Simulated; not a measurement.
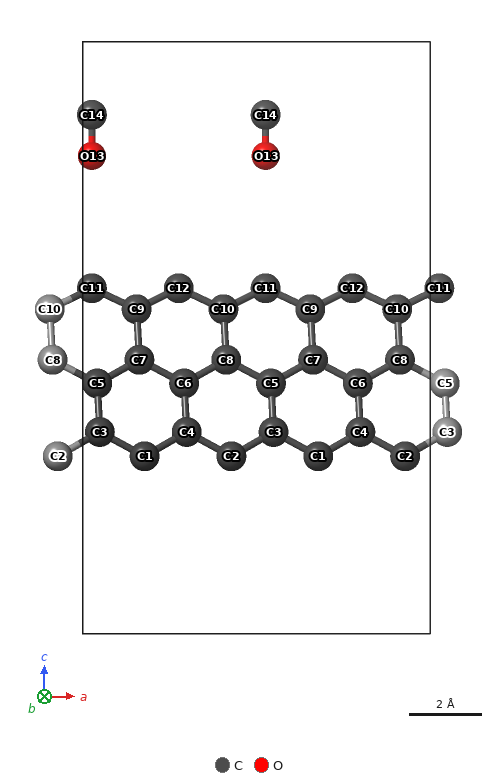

Fig. 1: The input geometry (ball-and-stick view of the 2 × 1 repeat of the cell, with the vacuum cut short, along the b axis; neighbours outside the cell are drawn fainter; atoms are numbered from 1 in the order of the input). An atom can appear more than once, as a periodic image.

**Single-point calculation, with input and output: C13O (part 1 of 2)**

The run: single-point calculation of C13O (slab, 14 atoms in the cell). Method and program: DFT PBE+D3(BJ), scalar-relativistic, plane waves, PAW, PAW set soft_1, no spin polarisation.

The structure derives from an entry of the Crystallography Open Database. Figures and captions count atoms from 1; the log counts them from 0 in places.

### The input
```yaml
crystal:
  lattice:
    - [4.9292228556, 0.0, 0.0]
    - [0.6166369004, 3.5586578569, 0.0]
    - [0.0, 0.0, 23.5476436662]
  atoms:
    - { symbol: C, position: [0.3564276904, 0.149963295, 0.1698683765] }
    - { symbol: C, position: [0.8564276904, 0.149963295, 0.1698683765] }
    - { symbol: C, position: [0.0989390319, 0.2099625321, 0.1987042506] }
    - { symbol: C, position: [0.5989390319, 0.2099625321, 0.1987042506] }
    - { symbol: C, position: [0.0841110515, 0.3299262085, 0.2563592746] }
    - { symbol: C, position: [0.5841110516, 0.3299262085, 0.2563592746] }
    - { symbol: C, position: [0.3266667349, 0.3895095996, 0.284428685] }
    - { symbol: C, position: [0.8266667349, 0.3895095996, 0.284428685] }
    - { symbol: C, position: [0.3105178057, 0.5194460749, 0.3444814082] }
    - { symbol: C, position: [0.8105178057, 0.5194460749, 0.3444814082] }
    - { symbol: C, position: [0.053219051, 0.5779316571, 0.3693636522] }
    - { symbol: C, position: [0.553219051, 0.5779316571, 0.3693636522] }
    - { symbol: O, position: [0.053219051, 0.8279316571, 0.5264919005] }
    - { symbol: C, position: [0.053219051, 0.8279316571, 0.5753290587] }
basis:
  ecutwfc: 420
kpoints:
  mp_grid: { grid: [6, 8, 1] }
hamiltonian:
  xc: pbe
  pseudopotentials: { kind: paw, paw: { folder: soft_1 } }
  dispersion: d3bj
scf:
  occupations: { method: gaussian, width: 0.05 }
output:
  forces: true
  eigenvalues: true
  write_density: true
  write_potential: true
  elf: true
  volumetric_format: npy
efield:
  axis: 3
  dipole_correction: true
  ramp_width: 0.04
```

Machine: 1 thread of Arm Neoverse V2, 24 GiB of memory available, shared host.

Launch command:
```bash
dft run input.yaml --threads 1 --pin off --max-ram 3072MiB --backend cpu --events-out ev --progress --plain --runs-dir out
```

### What the program printed
```
Engine: dft, aarch64-unknown-linux-gnu
Pseudopotentials: kind: paw
Pseudopotential: C, paw, valence charge 4, recommended cutoff 420 eV (normal), [file]
Pseudopotential: O, paw, valence charge 6, recommended cutoff 420 eV (normal), [file]
Functional definition: PBE
  parameter kappa = 0.804
  parameter beta = 0.06672455060314922
  exchange = pbe_x(kappa = kappa, mu = beta*pi^2/3)
  correlation = pbe_c(beta = beta)
Crystal: 14 atoms, lattice volume = 413.059 Å³
Basis set: ecut = 420 eV, 8067 PW (Γ), exchange–correlation on 72×50×320 points (8 copies of the dense FFT grid, shifted against one another)
Bands: 43, of which v1, the nominal top of the filled ones, is band 29 counted from 1 (28 counted from 0)
Symmetry: 1 space group operations
Space group: P1 (ITA 1), of the structure as read, at distance tolerance 7.4e-5 Å
k-points: 26 of 48 (time reversal used)
Non-local potential: C, projectors of the file, l = 0: 2, l = 1: 2, l = 2: 1
Non-local potential: O, projectors of the file, l = 0: 2, l = 1: 2, l = 2: 1
PAW form: soft (Blöchl's): semilocal exchange-correlation on the pseudo side does not see the compensation charge
PAW one-centre angular grid: C, 110 points (default); XC on 64 Gauss nodes
PAW one-centre angular grid: O, 110 points (default); XC on 64 Gauss nodes
Initial wavefunctions: pseudopotential atomic-orbital guess
Functional: x = pbe(κ = 0.804, μ = 0.2195149727645171), c = pbe(β = 0.06672455060314922)
SCF iter   1: F=—  HF=-3822.886346 eV  |F-HF|=—  |Δ(HF+E_count)|=         —  Δρ=6.93e-2  dr2=2.04e1  ethr=3.10e-3  p=0.000 e·Å  D=2.14e-7 V/Å  ΔV_dip=-0.00 eV  dr2_dipole=1.48e0  V_vac-E_F(+/−)=8.69/8.69 eV  ⟨swp⟩=8.3  Hψ=5746  notcnv=0  defer=80
efield: sawtooth ramp at fractional position 0.8526 (placed from the atoms, in the widest stretch of the axis that holds none; the zero of the levels goes with the place), width 0.0400; the density the first Hamiltonian is built on has a dipole p = 0.000 e·Å; the dipole correction subtracts the counter field D = 2.14e-7 V/Å, which shifts the + side's vacuum level by -0.00 eV against the − side's; the planar-averaged density in the ramp window peaks in size at 4.8e-7 e/Å³
preconditioner: auto → LDOS  [metal: Δε(μ)=0.014 eV  Ē_g=13.424 eV  σ=0.050 eV  W_gap=0.16  n_scr=50 (ndim 8)  ℏωp=13.7 eV  f_vac=0.556  D(μ)=9.56/eV (n_scr^D=56)  β→1.0]
SCF iter   2: F=—  HF=-3819.115850 eV  |F-HF|=—  |Δ(HF+E_count)|=    3.77e0  Δρ=5.91e-2  dr2=1.60e1  ethr=3.10e-3  p=0.200 e·Å  D=8.75e-2 V/Å  ΔV_dip=-2.06 eV  dr2_dipole=1.01e0  V_vac-E_F(+/−)=5.96/8.01 eV  ⟨swp⟩=3.4  Hψ=3217  notcnv=0  defer=189
SCF iter   3: F=—  HF=-3825.211768 eV  |F-HF|=—  |Δ(HF+E_count)|=    6.10e0  Δρ=8.65e-2  dr2=1.26e2  ethr=3.10e-3  p=-0.379 e·Å  D=-1.66e-1 V/Å  ΔV_dip=3.91 eV  dr2_dipole=5.90e1  V_vac-E_F(+/−)=11.45/7.53 eV  ⟨swp⟩=4.0  Hψ=3592  notcnv=0  defer=210  recentre
SCF iter   4: F=—  HF=-3816.973692 eV  |F-HF|=—  |Δ(HF+E_count)|=    8.24e0  Δρ=2.40e-2  dr2=6.44e0  ethr=3.10e-3  p=0.428 e·Å  D=1.87e-1 V/Å  ΔV_dip=-4.41 eV  dr2_dipole=3.17e0  V_vac-E_F(+/−)=3.31/7.72 eV  ⟨swp⟩=3.6  Hψ=2676  notcnv=0  defer=182
SCF iter   5: F=—  HF=-3816.477235 eV  |F-HF|=—  |Δ(HF+E_count)|=   4.96e-1  Δρ=8.10e-3  dr2=6.33e-1  ethr=3.10e-3  p=0.240 e·Å  D=1.05e-1 V/Å  ΔV_dip=-2.47 eV  dr2_dipole=1.25e-1  V_vac-E_F(+/−)=5.19/7.66 eV  ⟨swp⟩=2.3  Hψ=2303  notcnv=0  defer=160
SCF iter   6: F=—  HF=-3816.408367 eV  |F-HF|=—  |Δ(HF+E_count)|=   6.89e-2  Δρ=3.76e-3  dr2=2.03e-1  ethr=1.09e-3  p=0.099 e·Å  D=4.34e-2 V/Å  ΔV_dip=-1.02 eV  dr2_dipole=3.98e-2  V_vac-E_F(+/−)=6.30/7.32 eV  ⟨swp⟩=2.1  Hψ=2023  notcnv=0  defer=168
SCF iter   7: F=—  HF=-3816.393920 eV  |F-HF|=—  |Δ(HF+E_count)|=   1.44e-2  Δρ=2.68e-3  dr2=8.53e-2  ethr=3.50e-4  p=0.018 e·Å  D=8.10e-3 V/Å  ΔV_dip=-0.19 eV  dr2_dipole=9.77e-3  V_vac-E_F(+/−)=6.87/7.06 eV  ⟨swp⟩=2.1  Hψ=1387  notcnv=0  defer=163
SCF iter   8: F=—  HF=-3816.392746 eV  |F-HF|=—  |Δ(HF+E_count)|=   1.17e-3  Δρ=1.88e-3  dr2=5.61e-2  ethr=1.47e-4  p=-0.027 e·Å  D=-1.18e-2 V/Å  ΔV_dip=0.28 eV  dr2_dipole=2.12e-2  V_vac-E_F(+/−)=7.20/6.92 eV  ⟨swp⟩=2.0  Hψ=1110  notcnv=0  defer=168
SCF iter   9: F=—  HF=-3816.391562 eV  |F-HF|=—  |Δ(HF+E_count)|=   1.18e-3  Δρ=1.23e-3  dr2=3.43e-2  ethr=9.67e-5  p=-0.048 e·Å  D=-2.12e-2 V/Å  ΔV_dip=0.50 eV  dr2_dipole=2.13e-2  V_vac-E_F(+/−)=7.33/6.83 eV  ⟨swp⟩=1.3  Hψ=1234  notcnv=0  defer=164
SCF iter  10: F=—  HF=-3816.388033 eV  |F-HF|=—  |Δ(HF+E_count)|=   3.53e-3  Δρ=5.67e-4  dr2=7.49e-3  ethr=5.91e-5  p=-0.028 e·Å  D=-1.24e-2 V/Å  ΔV_dip=0.29 eV  dr2_dipole=2.27e-3  V_vac-E_F(+/−)=7.13/6.84 eV  ⟨swp⟩=1.0  Hψ=945  notcnv=0  defer=164
SCF iter  11: F=—  HF=-3816.385049 eV  |F-HF|=—  |Δ(HF+E_count)|=   2.98e-3  Δρ=8.52e-4  dr2=4.49e-3  ethr=1.29e-5  p=-0.006 e·Å  D=-2.46e-3 V/Å  ΔV_dip=0.06 eV  dr2_dipole=1.39e-4  V_vac-E_F(+/−)=6.90/6.84 eV  ⟨swp⟩=2.0  Hψ=1498  notcnv=0  defer=162
SCF iter  12: F=—  HF=-3816.383970 eV  |F-HF|=—  |Δ(HF+E_count)|=   1.08e-3  Δρ=4.44e-4  dr2=2.44e-3  ethr=7.73e-6  p=0.001 e·Å  D=3.42e-4 V/Å  ΔV_dip=-0.01 eV  dr2_dipole=2.38e-4  V_vac-E_F(+/−)=6.83/6.84 eV  ⟨swp⟩=2.0  Hψ=1820  notcnv=0  defer=162
SCF iter  13: F=—  HF=-3816.382966 eV  |F-HF|=—  |Δ(HF+E_count)|=   1.00e-3  Δρ=1.44e-4  dr2=1.91e-4  ethr=4.20e-6  p=0.023 e·Å  D=1.01e-2 V/Å  ΔV_dip=-0.24 eV  dr2_dipole=3.09e-5  V_vac-E_F(+/−)=6.61/6.85 eV  ⟨swp⟩=2.0  Hψ=1404  notcnv=0  defer=162
SCF iter  14: F=—  HF=-3816.382977 eV  |F-HF|=—  |Δ(HF+E_count)|=   1.05e-5  Δρ=6.76e-5  dr2=4.38e-5  ethr=3.30e-7  p=0.024 e·Å  D=1.04e-2 V/Å  ΔV_dip=-0.25 eV  dr2_dipole=6.93e-6  V_vac-E_F(+/−)=6.60/6.85 eV  ⟨swp⟩=1.2  Hψ=1333  notcnv=0  defer=160
SCF iter  15: F=—  HF=-3816.383114 eV  |F-HF|=—  |Δ(HF+E_count)|=   1.37e-4  Δρ=3.83e-5  dr2=1.13e-5  ethr=7.56e-8  p=0.024 e·Å  D=1.06e-2 V/Å  ΔV_dip=-0.25 eV  dr2_dipole=1.02e-6  V_vac-E_F(+/−)=6.60/6.85 eV  ⟨swp⟩=1.2  Hψ=956  notcnv=0  defer=160
SCF iter  16: F=—  HF=-3816.383114 eV  |F-HF|=—  |Δ(HF+E_count)|=   3.66e-7  Δρ=1.72e-5  dr2=3.34e-6  ethr=1.95e-8  p=0.025 e·Å  D=1.07e-2 V/Å  ΔV_dip=-0.25 eV  dr2_dipole=8.03e-7  V_vac-E_F(+/−)=6.60/6.85 eV  ⟨swp⟩=1.9  Hψ=1044  notcnv=0  defer=160
SCF iter  17: F=—  HF=-3816.383115 eV  |F-HF|=—  |Δ(HF+E_count)|=   9.71e-8  Δρ=7.68e-6  dr2=3.88e-7  ethr=5.76e-9  p=0.025 e·Å  D=1.07e-2 V/Å  ΔV_dip=-0.25 eV  dr2_dipole=3.35e-8  V_vac-E_F(+/−)=6.60/6.85 eV  ⟨swp⟩=2.0  Hψ=1037  notcnv=0  defer=160
SCF iter  18: F=—  HF=-3816.383115 eV  |F-HF|=—  |Δ(HF+E_count)|=   1.28e-7  Δρ=5.40e-6  dr2=2.58e-7  ethr=6.69e-10  p=0.025 e·Å  D=1.07e-2 V/Å  ΔV_dip=-0.25 eV  dr2_dipole=2.59e-8  V_vac-E_F(+/−)=6.60/6.85 eV  ⟨swp⟩=2.0  Hψ=1427  notcnv=0  defer=160
SCF iter  19: F=—  HF=-3816.383115 eV  |F-HF|=—  |Δ(HF+E_count)|=   1.19e-8  Δρ=3.10e-6  dr2=1.31e-7  ethr=4.45e-10  p=0.024 e·Å  D=1.07e-2 V/Å  ΔV_dip=-0.25 eV  dr2_dipole=1.98e-8  V_vac-E_F(+/−)=6.60/6.85 eV  ⟨swp⟩=2.9  Hψ=1738  notcnv=0  defer=160
SCF iter  20: F=-3816.383115 eV  HF=-3816.383115 eV  |F-HF|=2.75e-9  |Δ(HF+E_count)|=   2.38e-8  Δρ=2.91e-6  dr2=5.05e-8  ethr=1.72e-10  p=0.024 e·Å  D=1.07e-2 V/Å  ΔV_dip=-0.25 eV  dr2_dipole=7.74e-11  V_vac-E_F(+/−)=6.60/6.85 eV  ⟨swp⟩=28.0  Hψ=10429  notcnv=0
SCF 1 converged in 20 iterations: F = -3816.383115 eV  dr2 = 5.05e-8
  greatest PAW one-centre occupation: 0.892 electrons in one spin orbital (limit 2), on the O atom at site 12 (counted from 0), in its partial waves of l = 0
```

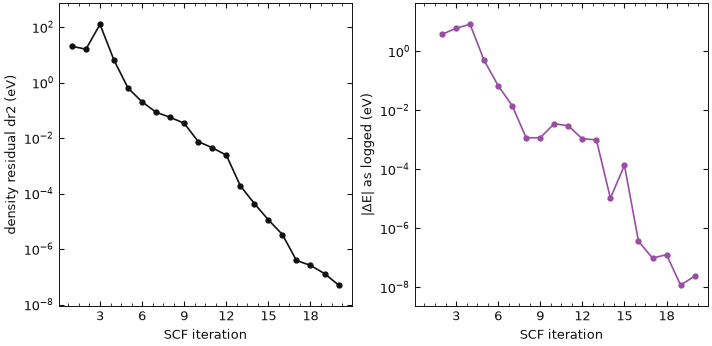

Fig. 2: Convergence of the self-consistent field: density residual dr2 and size of the energy change against the SCF iteration. The residual comes down, with one marked jump up, by a factor of about 8, at step 3.

Cost: the PBE+D3(BJ) single point behind this (14 atoms in its input) took 77 s on one thread of Arm Neoverse V2. The machine was shared, so the time is rough. The program was a development build.
